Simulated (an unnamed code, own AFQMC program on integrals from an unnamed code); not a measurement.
# N₂H₂ (singlet): quantum Monte Carlo beside coupled cluster at distance N1–N2 = 2.298 Å, cc-pVDZ

Aim: compute N₂H₂ (singlet) with auxiliary-field quantum Monte Carlo on the same integrals as coupled cluster, and set the energies side by side.

Program: unnamed code, Gaussian basis, and an in-house AFQMC program on its integrals; all values are calculated. Level of theory: cc-pVDZ, frozen cores. These are calculated values, not measurements.

Plan: PBE (unrestricted); r2SCAN (unrestricted); PBE0 (unrestricted); B3LYP (unrestricted); wB97M-V (unrestricted); B2PLYP (unrestricted); CCSD(T) on RHF; CCSDT(Q) on RHF; UHF; CCSD(T) on UHF; CCSDT(Q) on UHF; Phaseless AFQMC, CISD trial on UHF; Phaseless AFQMC, single-determinant trial on UHF.

19 further runs of the same task are left out: 8 that didn't finish, 11 set aside as unsound or not needed. Runs told in other sessions of the task aren't counted.

## (1) The geometry

The geometry derives from a PBE0/def2-TZVP stationary point (not a proven minimum). One bond is set to the value named and the two fragments are kept rigid.

4 atoms, charge 0, spin multiplicity 1.

Atoms are counted from 1 here; the program's logs count them from 0.

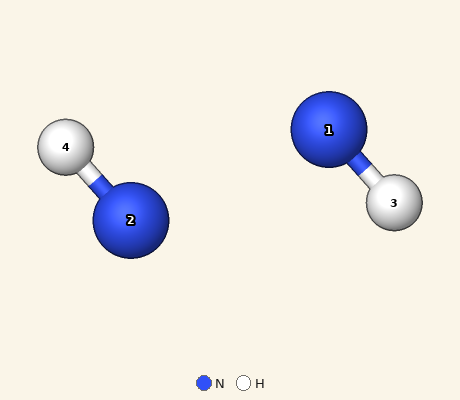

The structure; nitrogen blue, hydrogen white; atoms are numbered from 1 in the order of the file.

## (2) PBE (unrestricted)

The input, in.yaml:

```yaml
crystal:
  periodic: [false, false, false]
  atoms:
    - {symbol: N, position_ang: [0.000000, -0.353292, 1.093337]}
    - {symbol: N, position_ang: [0.000000, 0.353292, -1.093337]}
    - {symbol: H, position_ang: [0.000000, 0.495629, 1.682565]}
    - {symbol: H, position_ang: [0.000000, -0.495629, -1.682565]}
basis:
  gaussian: {orbitals: cc-pVDZ}
magnetization: {spin_polarized: true, initial_magnetization: 0}
hamiltonian: {xc: {name: PBE}}
output: {orbitals: {seedname: orbitals}}
```

On the command line:

```bash
dft run in.yaml --threads 1 --pin off --events-out ev --progress --plain --max-ram 1382MiB
```

Standard output:

```text
Functional definition: PBE
  name "PBE"
  cite "Perdew, Burke & Ernzerhof, Phys. Rev. Lett. 77, 3865 (1996) doi:10.1103/PhysRevLett.77.3865"
  parent pbe
  parameter kappa = 0.804
  parameter beta = 0.06672455060314922
  exchange = pbe_x(kappa = kappa, mu = beta*pi^2/3)
  correlation = pbe_c(beta = beta)
512 factors; their error is unknown
mean field evaluation 1: about -2999.3236 eV, gradient 1.7e1 eV
mean field evaluation 2: about -2998.8655 eV, gradient 2.0e1 eV
mean field evaluation 4: about -3000.7521 eV, gradient 2.9e-1 eV
mean field evaluation 8: about -3000.7336 eV, gradient 9.3e-2 eV
mean field evaluation 16: about -3000.8099 eV, gradient 5.9e-1 eV
mean field evaluation 32: about -3001.0508 eV, gradient 6.2e-1 eV
mean field evaluation 64: about -2999.8674 eV, gradient 4.5e0 eV
mean field evaluation 96: about -3001.2003 eV, gradient 4.7e0 eV
mean field -3002.00812378 eV, -110.3217637145 hartree, gradient 2.4e-5 eV, S^2 1.514101; 9 other end points of the search recorded, 0 dependent functions left out
reference -3002.00814480 eV, -110.3217644873 hartree; 8, 8 occupied and 30, 30 virtual orbitals, 512 factors
Total energy: -3002.00814480 eV, -110.3217644873 hartree
```

It took 1.6 s on 1 thread of AMD EPYC 9R45 (Zen 5), shared host.

From the report: ⟨S²⟩ of the determinant 1.514 (pure singlet: 0.00). The determinant of PBE (⟨S²⟩ 1.51) is far from a pure spin state, so its energy mixes those of several spin states; that is harmless only where they are near-degenerate.

## (3) r2SCAN (unrestricted)

in.yaml, as its differences from that of step 2:

```diff
@@ -10,3 +10,2 @@
 magnetization: {spin_polarized: true, initial_magnetization: 0}
-hamiltonian: {xc: {name: PBE}}
-output: {orbitals: {seedname: orbitals}}
+hamiltonian: {xc: {name: r2SCAN}}
```

Launched as before.

Standard output (excerpt; [...] marks lines left out):

```text
Functional definition: r2SCAN
  name "r2SCAN"
  cite "Furness, Kaplan, Ning, Perdew & Sun, J. Phys. Chem. Lett. 11, 8208 (2020) doi:10.1021/acs.jpclett.0c02405"
  cite "Furness, Kaplan, Ning, Perdew & Sun, J. Phys. Chem. Lett. 11, 9248 (2020) doi:10.1021/acs.jpclett.0c03077"
  parent r2scan
[...]
512 factors; their error is unknown
[...]
mean field -3004.25018132 eV, -110.4041578097 hartree, gradient 1.5e-5 eV, S^2 1.706874; 10 other end points of the search recorded, 0 dependent functions left out
reference -3004.25018750 eV, -110.4041580367 hartree; 8, 8 occupied and 30, 30 virtual orbitals, 512 factors
Total energy: -3004.25018750 eV, -110.4041580367 hartree
```

Run time: 3.5 s. Hardware: 1 thread of AMD EPYC 9R45 (Zen 5), shared host.

From the report: ⟨S²⟩ of the determinant 1.707 (pure singlet: 0.00). The determinant of r2SCAN (⟨S²⟩ 1.71) is far from a pure spin state, so its energy mixes those of several spin states; that is harmless only where they are near-degenerate.

## (4) PBE0 (unrestricted)

in.yaml, as its differences from that of step 3:

```diff
@@ -10,2 +10,3 @@
 magnetization: {spin_polarized: true, initial_magnetization: 0}
-hamiltonian: {xc: {name: r2SCAN}}
+hamiltonian: {xc: {name: PBE0}}
+output: {orbitals: {seedname: orbitals}}
```

The command is unchanged.

Standard output (excerpt; [...] marks lines left out):

```text
Functional definition: PBE0
  name "PBE0"
  cite "Adamo & Barone, J. Chem. Phys. 110, 6158 (1999) doi:10.1063/1.478522"
  cite "Perdew, Burke & Ernzerhof, Phys. Rev. Lett. 77, 3865 (1996) doi:10.1103/PhysRevLett.77.3865"
  parent pbe
[...]
363 factors; integrals over basis functions are off by at most 1.2e-3 eV
[...]
mean field -3002.31110599 eV, -110.3328981055 hartree, gradient 1.8e-5 eV, S^2 1.758830; 6 other end points of the search recorded, 0 dependent functions left out
reference -3002.31112111 eV, -110.3328986613 hartree; 8, 8 occupied and 30, 30 virtual orbitals, 363 factors
Total energy: -3002.31112111 eV, -110.3328986613 hartree
```

Run time: 1.2 s. Hardware: 1 thread of AMD EPYC 9R45 (Zen 5), shared host.

From the report: ⟨S²⟩ of the determinant 1.759 (pure singlet: 0.00). The determinant of PBE0 (⟨S²⟩ 1.76) is far from a pure spin state, so its energy mixes those of several spin states; that is harmless only where they are near-degenerate.

## (5) B3LYP (unrestricted)

in.yaml, as its differences from that of step 4:

```diff
@@ -10,3 +10,2 @@
 magnetization: {spin_polarized: true, initial_magnetization: 0}
-hamiltonian: {xc: {name: PBE0}}
-output: {orbitals: {seedname: orbitals}}
+hamiltonian: {xc: {name: B3LYP}}
```

Same command.

Standard output (excerpt; [...] marks lines left out):

```text
Functional definition: B3LYP
  name "B3LYP"
  cite "Stephens, Devlin, Chabalowski & Frisch, J. Phys. Chem. 98, 11623 (1994) doi:10.1021/j100096a001"
  cite "Becke, Phys. Rev. A 38, 3098 (1988) doi:10.1103/PhysRevA.38.3098"
  cite "Lee, Yang & Parr, Phys. Rev. B 37, 785 (1988) doi:10.1103/PhysRevB.37.785"
  cite "Vosko, Wilk & Nusair, Can. J. Phys. 58, 1200 (1980) doi:10.1139/p80-159"
[...]
363 factors; integrals over basis functions are off by at most 1.2e-3 eV
[...]
mean field -3005.79438866 eV, -110.4609063826 hartree, gradient 1.5e-5 eV, S^2 1.700375; 6 other end points of the search recorded, 0 dependent functions left out
reference -3005.79454540 eV, -110.4609121426 hartree; 8, 8 occupied and 30, 30 virtual orbitals, 363 factors
Total energy: -3005.79454540 eV, -110.4609121426 hartree
```

Run time: 1.2 s. Hardware: 1 thread of AMD EPYC 9R45 (Zen 5), shared host.

From the report: ⟨S²⟩ of the determinant 1.700 (pure singlet: 0.00). The determinant of B3LYP (⟨S²⟩ 1.70) is far from a pure spin state, so its energy mixes those of several spin states; that is harmless only where they are near-degenerate.

## (6) wB97M-V (unrestricted)

in.yaml, as its differences from that of step 5:

```diff
@@ -10,2 +10,3 @@
 magnetization: {spin_polarized: true, initial_magnetization: 0}
-hamiltonian: {xc: {name: B3LYP}}
+hamiltonian: {xc: {name: wB97M-V}}
+output: {orbitals: {seedname: orbitals}}
```

Launched as before.

Standard output (excerpt; [...] marks lines left out):

```text
Functional definition: wB97M-V
  name "wB97M-V"
  cite "Mardirossian & Head-Gordon, J. Chem. Phys. 144, 214110 (2016) doi:10.1063/1.4952647"
  cite "Becke, J. Chem. Phys. 107, 8554 (1997) doi:10.1063/1.475007"
  cite "Vydrov & Van Voorhis, J. Chem. Phys. 133, 244103 (2010) doi:10.1063/1.3521275"
  # Of w^i u^j: cxij and so on, Table III.
[...]
  gx(w, u) = 1 - cx + cx01*u + cx10*w
  gss(w, u) = css00 + css04*u^4 + css10*w + css20*w^2 + css43*w^4*u^3
  gos(w, u) = cos00 + cos10*w + (cos20 + cos21*u)*w^2 + (cos60 + cos61*u)*w^6
[...]
      + integral(e_c_pw_mod_opposite_spin*gos(b97_w_opposite, b97_u_opposite)) + vv10(b, c)
363 factors; integrals over basis functions are off by at most 1.2e-3 eV
100 factors; integrals over basis functions are off by at most 5.9e-6 eV
[...]
mean field -3004.46755398 eV, -110.4121461073 hartree, gradient 3.6e-5 eV, S^2 1.771849; 6 other end points of the search recorded, 0 dependent functions left out
reference -3004.46757728 eV, -110.4121469638 hartree; 8, 8 occupied and 30, 30 virtual orbitals, 363 factors
Total energy: -3004.46757728 eV, -110.4121469638 hartree
```

Run time: 3.6 s. Hardware: 1 thread of AMD EPYC 9R45 (Zen 5), shared host.

From the report: ⟨S²⟩ of the determinant 1.772 (pure singlet: 0.00). The determinant of wB97M-V (⟨S²⟩ 1.77) is far from a pure spin state, so its energy mixes those of several spin states; that is harmless only where they are near-degenerate.

## (7) B2PLYP (unrestricted)

in.yaml, as its differences from that of step 6:

```diff
@@ -10,3 +10,3 @@
 magnetization: {spin_polarized: true, initial_magnetization: 0}
-hamiltonian: {xc: {name: wB97M-V}}
-output: {orbitals: {seedname: orbitals}}
+hamiltonian: {xc: {name: B2PLYP}}
+correlation: {electrons: outside_noble_gas}
```

Same command.

Standard output (excerpt; [...] marks lines left out):

```text
Functional definition: B2PLYP
  name "B2PLYP"
  cite "Grimme, J. Chem. Phys. 124, 034108 (2006) doi:10.1063/1.2148954"
  cite "Becke, Phys. Rev. A 38, 3098 (1988) doi:10.1103/PhysRevA.38.3098"
  cite "Lee, Yang & Parr, Phys. Rev. B 37, 785 (1988) doi:10.1103/PhysRevB.37.785"
[...]
363 factors; integrals over basis functions are off by at most 1.2e-3 eV
[...]
mean field -3000.91366733 eV, -110.2815431819 hartree, gradient 2.7e-6 eV, S^2 1.862898; 7 other end points of the search recorded, 0 dependent functions left out
2 core orbitals not correlated: weight in the atoms' cores, before any rotation towards them, 1.000 or more for the frozen orbitals, at most 0.000 for the correlated occupied ones
reference -3000.91376517 eV, -110.2815467776 hartree; 6, 6 occupied and 30, 30 virtual orbitals, 363 factors
second order -7.18017763 eV of doubles, -0.00000000 eV of singles
Total energy: -3002.85241313 eV, -110.3527907761 hartree
```

Wall time 1.6 s (1 thread of AMD EPYC 9R45 (Zen 5), shared host).

From the report: ⟨S²⟩ of the determinant 1.863 (pure singlet: 0.00). The determinant of B2PLYP (⟨S²⟩ 1.86) is far from a pure spin state, so its energy mixes those of several spin states; that is harmless only where they are near-degenerate.

## (8) CCSD(T) on RHF

in.yaml, as its differences from that of step 7:

```diff
@@ -9,4 +9,3 @@
   gaussian: {orbitals: cc-pVDZ}
-magnetization: {spin_polarized: true, initial_magnetization: 0}
-hamiltonian: {xc: {name: B2PLYP}}
-correlation: {electrons: outside_noble_gas}
+magnetization: {spin_polarized: false}
+correlation: {method: ccsd_t, electrons: outside_noble_gas, hamiltonian_folder: ham}
```

Launched as before.

Standard output (excerpt; [...] marks lines left out):

```text
Functional definition: HF
  name "HF"
  cite "Fock, Z. Phys. 61, 126 (1930) doi:10.1007/BF01340294"
  parent pbe
[...]
363 factors; integrals over basis functions are off by at most 1.2e-3 eV
[...]
mean field -2985.91592700 eV, -109.7303863906 hartree, gradient 1.0e-6 eV, S^2 0.000000; 14 other end points of the search recorded, 0 dependent functions left out; unrestricted orbitals would lower it
[...]
determinant -2985.91592700 eV, -109.7303863906 hartree, with singles and doubles -2994.21624470 eV, -110.0354174400 hartree
determinant -2985.59532163 eV, -109.7186043608 hartree, with singles and doubles -2993.77306275 eV, -110.0191308037 hartree
determinant -2984.16182059 eV, -109.6659241690 hartree, with singles and doubles -2992.35230042 eV, -109.9669187511 hartree
determinant -2982.63795128 eV, -109.6099230050 hartree, with singles and doubles -2996.51805344 eV, -110.1200073511 hartree
unrestricted determinant -2991.33641099 eV, -109.9295855033 hartree, S^2 1.9505
2 core orbitals not correlated: weight in the atoms' cores, before any rotation towards them, 1.000 or more for the frozen orbitals, at most 0.000 for the correlated occupied ones
reference -2982.63795128 eV, -109.6099230050 hartree; 6, 6 occupied and 30, 30 virtual orbitals, 363 factors
second order -16.57587184 eV of doubles, -0.00000000 eV of singles
cycle   1  -11.77675944 eV  change    -1.2e0 eV  update   1.2e-1
[...]
cycle  20  -14.24403493 eV  change   -1.6e-6 eV  update   2.5e-6
perturbative correction -2.01941518 eV, -0.0742121392 hartree
WARN: the results are in doubt because among natural orbitals full CI differs from the method by +0.196 eV
Total energy: -2998.90140140 eV, -110.2075937730 hartree
In doubt: among natural orbitals full CI differs from the method by +0.196 eV
```

Run time: 0.93 s. Hardware: 1 thread of AMD EPYC 9R45 (Zen 5), shared host.

From the report: correlation -16.2635 eV; T1 0.038; largest double amplitude 0.57. Mind the lines of doubt at the end of the log.

This run also writes the integrals to the folder ham.

## (9) CCSDT(Q) on RHF

in.yaml, as its differences from that of step 8:

```diff
@@ -10,2 +10,2 @@
 magnetization: {spin_polarized: false}
-correlation: {method: ccsd_t, electrons: outside_noble_gas, hamiltonian_folder: ham}
+correlation: {method: ccsdt_q, electrons: outside_noble_gas}
```

Launched as before.

Standard output (excerpt; [...] marks lines left out):

```text
Functional definition: HF
  name "HF"
  cite "Fock, Z. Phys. 61, 126 (1930) doi:10.1007/BF01340294"
  parent pbe
[...]
685 factors; integrals over basis functions are off by at most 1.3e-7 eV
[...]
mean field -2985.91596641 eV, -109.7303878392 hartree, gradient 1.0e-6 eV, S^2 0.000000; 14 other end points of the search recorded, 0 dependent functions left out; unrestricted orbitals would lower it
[...]
determinant -2985.91596641 eV, -109.7303878392 hartree, with singles and doubles -2994.21622958 eV, -110.0354168844 hartree
determinant -2985.59535540 eV, -109.7186056018 hartree, with singles and doubles -2993.77308778 eV, -110.0191317236 hartree
determinant -2984.16188722 eV, -109.6659266178 hartree, with singles and doubles -2992.35237100 eV, -109.9669213449 hartree
determinant -2982.63798380 eV, -109.6099241998 hartree, with singles and doubles -2996.51806597 eV, -110.1200078115 hartree
unrestricted determinant -2991.33645068 eV, -109.9295869618 hartree, S^2 1.9505
2 core orbitals not correlated: weight in the atoms' cores, before any rotation towards them, 1.000 or more for the frozen orbitals, at most 0.000 for the correlated occupied ones
reference -2982.63798380 eV, -109.6099241998 hartree; 6, 6 occupied and 30, 30 virtual orbitals, 685 factors
second order -16.57589673 eV of doubles, -0.00000000 eV of singles
cycle   1  -11.77675389 eV  change    -1.2e0 eV  update   1.4e-1
[...]
cycle  33  -16.17000400 eV  change    3.2e-7 eV  update   1.7e-7
perturbative correction 0.22785291 eV, 0.0083734400 hartree
WARN: these amplitudes may be one of several solutions (largest doubles amplitude 0.75, level shift 9.89 eV)
Total energy: -2998.58013488 eV, -110.1957874464 hartree
```

It took 7.5 s on 1 thread of AMD EPYC 9R45 (Zen 5), shared host; peak memory 0.26 GiB.

From the report: correlation -15.9422 eV; T1 0.044; largest double amplitude 0.75. The report flags that the cluster equations may have other roots.

## (10) UHF

in.yaml, as its differences from that of step 9:

```diff
@@ -9,3 +9,4 @@
   gaussian: {orbitals: cc-pVDZ}
-magnetization: {spin_polarized: false}
-correlation: {method: ccsdt_q, electrons: outside_noble_gas}
+magnetization: {spin_polarized: true, initial_magnetization: 0}
+hamiltonian: {xc: hf}
+output: {orbitals: {seedname: orbitals}}
```

Launched as before.

Standard output:

```text
Functional definition: HF
  name "HF"
  cite "Fock, Z. Phys. 61, 126 (1930) doi:10.1007/BF01340294"
  parent pbe
  exchange = exact_x
  correlation = 0
363 factors; integrals over basis functions are off by at most 1.2e-3 eV
mean field evaluation 1: about -2982.0392 eV, gradient 9.1e0 eV
mean field evaluation 2: about -2982.0398 eV, gradient 9.1e0 eV
mean field evaluation 4: about -2982.6262 eV, gradient 8.9e-1 eV
mean field evaluation 8: about -2982.6380 eV, gradient 6.8e-4 eV
mean field evaluation 16: about -2982.6380 eV, gradient 2.5e-4 eV
mean field evaluation 32: about -2989.6704 eV, gradient 1.0e-1 eV
mean field evaluation 64: about -2983.3656 eV, gradient 4.7e0 eV
mean field evaluation 96: about -2990.6346 eV, gradient 9.4e0 eV
mean field -2991.33641099 eV, -109.9295855033 hartree, gradient 9.3e-7 eV, S^2 1.950506; 4 other end points of the search recorded, 0 dependent functions left out
reference -2991.33641099 eV, -109.9295855033 hartree; 8, 8 occupied and 30, 30 virtual orbitals, 363 factors
Total energy: -2991.33641099 eV, -109.9295855033 hartree
```

Wall time 0.24 s (1 thread of AMD EPYC 9R45 (Zen 5), shared host).

From the report: ⟨S²⟩ of the determinant 1.951 (pure singlet: 0.00). The determinant of HF (⟨S²⟩ 1.95) is far from a pure spin state, so its energy mixes those of several spin states; that is harmless only where they are near-degenerate.

## (11) CCSD(T) on UHF

in.yaml, as its differences from that of step 10:

```diff
@@ -10,3 +10,2 @@
 magnetization: {spin_polarized: true, initial_magnetization: 0}
-hamiltonian: {xc: hf}
-output: {orbitals: {seedname: orbitals}}
+correlation: {method: ccsd_t, electrons: outside_noble_gas, hamiltonian_folder: ham}
```

Same command.

Standard output (excerpt; [...] marks lines left out):

```text
Functional definition: HF
  name "HF"
  cite "Fock, Z. Phys. 61, 126 (1930) doi:10.1007/BF01340294"
  parent pbe
[...]
363 factors; integrals over basis functions are off by at most 1.2e-3 eV
[...]
mean field -2991.33641099 eV, -109.9295855033 hartree, gradient 9.3e-7 eV, S^2 1.950506; 17 other end points of the search recorded, 0 dependent functions left out
determinant -2991.33641099 eV, -109.9295855033 hartree, with singles and doubles -2998.23809157 eV, -110.1832175865 hartree
determinant -2989.67401586 eV, -109.8684936090 hartree, with singles and doubles -2997.11448828 eV, -110.1419259270 hartree
determinant -2989.56646828 eV, -109.8645413083 hartree, with singles and doubles -2996.92559544 eV, -110.1349842434 hartree
determinant -2989.24206904 eV, -109.8526198561 hartree, with singles and doubles -2996.58526954 eV, -110.1224774972 hartree
[...]
determinant -2985.59532163 eV, -109.7186043608 hartree, with singles and doubles -2993.77225567 eV, -110.0191011440 hartree
determinant -2984.67501790 eV, -109.6847838226 hartree, with singles and doubles -2994.28472135 eV, -110.0379339105 hartree
determinant -2982.63795128 eV, -109.6099230050 hartree, with singles and doubles -2996.53293728 eV, -110.1205543220 hartree
2 core orbitals not correlated: weight in the atoms' cores, before any rotation towards them, 1.000 or more for the frozen orbitals, at most 0.000 for the correlated occupied ones
reference -2991.33641099 eV, -109.9295855033 hartree; 6, 6 occupied and 30, 30 virtual orbitals, 363 factors
second order -5.79772784 eV of doubles, -0.00000000 eV of singles
cycle   1  -6.90264066 eV  change   -9.6e-4 eV  update   4.0e-3
[...]
cycle  14  -6.91722763 eV  change   -7.9e-6 eV  update   5.8e-6
perturbative correction -0.12503858 eV, -0.0045950832 hartree
Total energy: -2998.37867720 eV, -110.1883840132 hartree
```

Run time: 2.5 s. Hardware: 1 thread of AMD EPYC 9R45 (Zen 5), shared host.

From the report: ⟨S²⟩ of the determinant 1.951 (pure singlet: 0.00); correlation -7.0423 eV; T1 0.021; largest double amplitude 0.03. The determinant of CCSD(T) (⟨S²⟩ 1.95) is far from a pure spin state, so its energy mixes those of several spin states; high orders of coupled cluster remove much of that, low ones don't.

This run also writes the integrals to the folder ham.

## (12) CCSDT(Q) on UHF

in.yaml, as its differences from that of step 11:

```diff
@@ -10,2 +10,2 @@
 magnetization: {spin_polarized: true, initial_magnetization: 0}
-correlation: {method: ccsd_t, electrons: outside_noble_gas, hamiltonian_folder: ham}
+correlation: {method: ccsdt_q, electrons: outside_noble_gas}
```

Same command.

Standard output (excerpt; [...] marks lines left out):

```text
Functional definition: HF
  name "HF"
  cite "Fock, Z. Phys. 61, 126 (1930) doi:10.1007/BF01340294"
  parent pbe
[...]
685 factors; integrals over basis functions are off by at most 1.3e-7 eV
[...]
mean field -2991.33645068 eV, -109.9295869619 hartree, gradient 9.3e-7 eV, S^2 1.950507; 17 other end points of the search recorded, 0 dependent functions left out
determinant -2991.33645068 eV, -109.9295869619 hartree, with singles and doubles -2998.23811589 eV, -110.1832184801 hartree
determinant -2989.67406090 eV, -109.8684952644 hartree, with singles and doubles -2997.11451529 eV, -110.1419269197 hartree
determinant -2989.56651335 eV, -109.8645429647 hartree, with singles and doubles -2996.92562503 eV, -110.1349853306 hartree
determinant -2989.24211769 eV, -109.8526216441 hartree, with singles and doubles -2996.58530358 eV, -110.1224787482 hartree
[...]
determinant -2985.59535540 eV, -109.7186056018 hartree, with singles and doubles -2993.77228117 eV, -110.0191020814 hartree
determinant -2984.67507104 eV, -109.6847857754 hartree, with singles and doubles -2994.28476281 eV, -110.0379354341 hartree
determinant -2982.63798380 eV, -109.6099241998 hartree, with singles and doubles -2996.53295274 eV, -110.1205548903 hartree
2 core orbitals not correlated: weight in the atoms' cores, before any rotation towards them, 1.000 or more for the frozen orbitals, at most 0.000 for the correlated occupied ones
reference -2991.33645068 eV, -109.9295869619 hartree; 6, 6 occupied and 30, 30 virtual orbitals, 685 factors
second order -5.79773044 eV of doubles, -0.00000000 eV of singles
cycle   1  -6.58526859 eV  change   -7.9e-1 eV  update   5.9e-2
[...]
cycle  63  -7.15776259 eV  change   -7.0e-8 eV  update   2.3e-7
perturbative correction -0.03254280 eV, -0.0011959259 hartree
Total energy: -2998.52675607 eV, -110.1938258112 hartree
```

Run time: 26 s. Hardware: 1 thread of AMD EPYC 9R45 (Zen 5), shared host; peak memory 0.36 GiB.

From the report: ⟨S²⟩ of the determinant 1.951 (pure singlet: 0.00); correlation -7.1903 eV; T1 0.043; largest double amplitude 0.23. The determinant of CCSDT(Q) (⟨S²⟩ 1.95) is far from a pure spin state, so its energy mixes those of several spin states; high orders of coupled cluster remove much of that, low ones don't.

(Continued in part 2 of 2.)
